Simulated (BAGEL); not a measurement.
# CHCl2F (dichlorofluoromethane): HF/def2-SVPD (density fitting with qzvpp-jkfit)

Aim: the vertical singlet–triplet gap of CHCl2F (dichlorofluoromethane) at HF/def2-SVPD (density fitting with qzvpp-jkfit), from 2 runs. 

The calculation is run with BAGEL 1.2.2.

21 further runs of the same task are left out: 21 set aside as unsound or not needed.

**The experiment to reproduce.**

NIST CCCBDB quotes, for the gas: dipole moment 1.29 D.

The results are compared with them further down.

## 1. Starting point

CHCl2F: 5 atoms, total charge 0, spin state singlet. SMILES: `FC(Cl)Cl`. The coordinates come from a PBE0-D4/def2-TZVP relaxation.

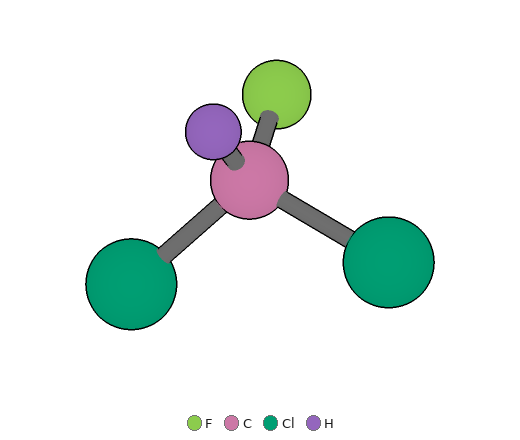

The structure, seen from a chosen angle (fluorine green, carbon pink, chlorine teal, hydrogen purple).

## 2. A single-point energy at HF/def2-SVPD (density fitting with qzvpp-jkfit)

Contents of job.json:

```json
{ "bagel" : [

{
  "title" : "molecule",
  "basis" : "def2-svpd.json",
  "df_basis" : "qzvpp-jkfit",
  "angstrom" : true,
  "geometry" : [
    { "atom" : "F", "xyz" : [      -0.590600,       0.132500,       1.230400 ] },
    { "atom" : "C", "xyz" : [       0.006400,       0.099400,       0.030700 ] },
    { "atom" : "Cl", "xyz" : [       1.459900,      -0.886800,       0.126900 ] },
    { "atom" : "Cl", "xyz" : [      -1.120400,      -0.525200,      -1.167100 ] },
    { "atom" : "H", "xyz" : [       0.294600,       1.106400,      -0.262500 ] }
  ]
},

{
  "title" : "hf",
  "charge" : 0
},

{
  "title" : "print",
  "file" : "orbitals.molden",
  "orbitals" : true
}

]}
```

The basis set def2-SVPD is read from a file made from the Basis Set Exchange's data (not shown).

Launch:

```sh
$ BAGEL_NUM_THREADS=1 BAGEL job.json > job.out
```

What it wrote:

```text
* using 1 threads per process

  ===============================================================
  ===============================================================

  *** Geometry ***

  { "atom" : "F", "xyz" : [     -1.116072,      0.250389,      2.325119 ] },
  { "atom" : "C", "xyz" : [      0.012094,      0.187839,      0.058015 ] },
  { "atom" : "Cl", "xyz" : [      2.758811,     -1.675809,      0.239806 ] },
  { "atom" : "Cl", "xyz" : [     -2.117249,     -0.992484,     -2.205499 ] },
  { "atom" : "H", "xyz" : [      0.556713,      2.090793,     -0.496053 ] },

  Number of auxiliary basis functions:      426

  Since a DF basis is specified, we compute 2- and 3-index integrals:
    o Being stored without compression. Storage requirement is 0.038 GB

  Number of basis functions:      105
  Number of electrons      :       50

    * METHOD: MOLECULE                             0.19

  *** RHF ***

  === Nuclear Repulsion ===
   211.9542605243

      * DIIS with orbital gradients will be used.

  === RHF iteration (def2-svpd.json) ===
      0      -1056.29588369          0.01655109           0.07
      1      -1056.41258165          0.01224521           0.07
      2      -1056.48493323          0.00140488           0.07
      3      -1056.48708335          0.00033694           0.07
      4      -1056.48720451          0.00011443           0.07
      5      -1056.48722577          0.00004227           0.07
      6      -1056.48722731          0.00001357           0.07
      7      -1056.48722751          0.00000323           0.07
      8      -1056.48722753          0.00000118           0.07
      9      -1056.48722753          0.00000050           0.07
     10      -1056.48722753          0.00000016           0.07
     11      -1056.48722753          0.00000005           0.07
     12      -1056.48722753          0.00000002           0.07
     13      -1056.48722753          0.00000001           0.07
    * SCF iteration converged.

    * Permanent dipole moment:
           (   -0.189622,    -0.474800,     0.245436) a.u.

    * METHOD: HF                                   1.16

    * METHOD: PRINT                                0.03

  ===============================================================
```

Wall time 1.5 s (1 thread of Arm Neoverse V1, shared host); peak memory 0.13 GiB.

## 3. The triplet

Edit job.json of step 2 so:

```diff
@@ -16,12 +16,5 @@
 
-{
-  "title" : "hf",
-  "charge" : 0
-},
+{ "title" : "uhf", "charge" : 0, "nopen" : 2 },
 
-{
-  "title" : "print",
-  "file" : "orbitals.molden",
-  "orbitals" : true
-}
+{ "title" : "print", "file" : "orbitals.molden", "orbitals" : true }
```

The basis set def2-SVPD is read from a file made from the Basis Set Exchange's data (not shown).

Launch:

```sh
$ BAGEL_NUM_THREADS=1 BAGEL job.json > job.out
```

What it wrote:

```text
* using 1 threads per process

  ===============================================================
  ===============================================================

  *** Geometry ***

  { "atom" : "F", "xyz" : [     -1.116072,      0.250389,      2.325119 ] },
  { "atom" : "C", "xyz" : [      0.012094,      0.187839,      0.058015 ] },
  { "atom" : "Cl", "xyz" : [      2.758811,     -1.675809,      0.239806 ] },
  { "atom" : "Cl", "xyz" : [     -2.117249,     -0.992484,     -2.205499 ] },
  { "atom" : "H", "xyz" : [      0.556713,      2.090793,     -0.496053 ] },

  Number of auxiliary basis functions:      426

  Since a DF basis is specified, we compute 2- and 3-index integrals:
    o Being stored without compression. Storage requirement is 0.038 GB

  Number of basis functions:      105
  Number of electrons      :       50

    * METHOD: MOLECULE                             0.19

  *** Open-shell HF ***

  === Nuclear Repulsion ===
   211.9542605243

      * DIIS with orbital gradients will be used.

  === UHF iteration (def2-svpd.json) ===
      0      -1055.97588925          0.03174015           0.15
      1      -1056.09645740          0.02519298           0.15
      2      -1056.14718474          0.01574013           0.15
      3      -1056.18468042          0.00167918           0.15
      4      -1056.18759163          0.00089689           0.15
      5      -1056.18878279          0.00054640           0.15
      6      -1056.18933858          0.00019804           0.15
      7      -1056.18939625          0.00011286           0.15
      8      -1056.18941913          0.00006454           0.15
      9      -1056.18943014          0.00003582           0.15
     10      -1056.18943371          0.00002742           0.15
     11      -1056.18943577          0.00002588           0.15
     12      -1056.18943672          0.00002880           0.15
     13      -1056.18943567          0.00002279           0.15
     14      -1056.18943568          0.00001905           0.15
     15      -1056.18943641          0.00001386           0.15
     16      -1056.18943706          0.00000774           0.15
     17      -1056.18943725          0.00000593           0.15
     18      -1056.18943741          0.00000359           0.15
     19      -1056.18943747          0.00000245           0.15
     20      -1056.18943751          0.00000164           0.15
     21      -1056.18943751          0.00000136           0.15
     22      -1056.18943752          0.00000151           0.15
     23      -1056.18943751          0.00000124           0.15
     24      -1056.18943751          0.00000095           0.15
     25      -1056.18943751          0.00000054           0.15
     26      -1056.18943752          0.00000039           0.15
     27      -1056.18943752          0.00000030           0.15
     28      -1056.18943752          0.00000026           0.15
     29      -1056.18943752          0.00000027           0.15
     30      -1056.18943752          0.00000025           0.15
     31      -1056.18943752          0.00000019           0.15
     32      -1056.18943752          0.00000017           0.15
     33      -1056.18943752          0.00000017           0.15
     34      -1056.18943752          0.00000017           0.15
     35      -1056.18943752          0.00000016           0.16
     36      -1056.18943752          0.00000016           0.15
     37      -1056.18943752          0.00000015           0.15
     38      -1056.18943752          0.00000015           0.15
     39      -1056.18943752          0.00000015           0.15
     40      -1056.18943752          0.00000015           0.15
     41      -1056.18943752          0.00000013           0.15
     42      -1056.18943752          0.00000012           0.15
     43      -1056.18943752          0.00000011           0.15
     44      -1056.18943752          0.00000010           0.15
     45      -1056.18943752          0.00000010           0.15
     46      -1056.18943752          0.00000011           0.15
     47      -1056.18943752          0.00000008           0.15
     48      -1056.18943752          0.00000007           0.15
     49      -1056.18943752          0.00000007           0.15
     50      -1056.18943752          0.00000007           0.15
     51      -1056.18943752          0.00000007           0.15
     52      -1056.18943752          0.00000007           0.15
     53      -1056.18943752          0.00000006           0.15
     54      -1056.18943752          0.00000006           0.15
     55      -1056.18943752          0.00000006           0.15
     56      -1056.18943752          0.00000005           0.15
     57      -1056.18943752          0.00000004           0.15
     58      -1056.18943752          0.00000003           0.15
     59      -1056.18943752          0.00000002           0.15
     60      -1056.18943752          0.00000001           0.15
    * SCF iteration converged.

    * S^2 (UHF) is 2.0450

    * Permanent dipole moment:
           (   -0.161899,    -0.449684,     0.196956) a.u.

    * METHOD: UHF                                  9.25

    * METHOD: PRINT                                0.03

  ===============================================================
```

Wall time 9.6 s (1 thread of Arm Neoverse V1, shared host); peak memory 0.13 GiB.

## 4. What came out

At HF/def2-SVPD (density fitting with qzvpp-jkfit):

| quantity | value |
| --- | --- |
| singlet: total energy | -1056.48723 Eh |
| singlet: dipole moment | 1.44 D |
| singlet: HOMO energy | -12.65 eV |
| singlet: LUMO energy | 2.50 eV |
| singlet: HOMO–LUMO gap | 15.14 eV |
| triplet: total energy | -1056.18944 Eh |
| triplet: dipole moment | 1.31 D |
| triplet: ⟨S²⟩ | 2.045 |
| vertical energy of the triplet above the singlet | 8.103 eV |

In words: At this shape the triplet lies 8.10 eV (187 kcal/mol) above the singlet. At HF/def2-SVPD: Experiment gives 1.29 D for the dipole moment (NIST CCCBDB), so the computed value is 0.15 D (12 %) too high.
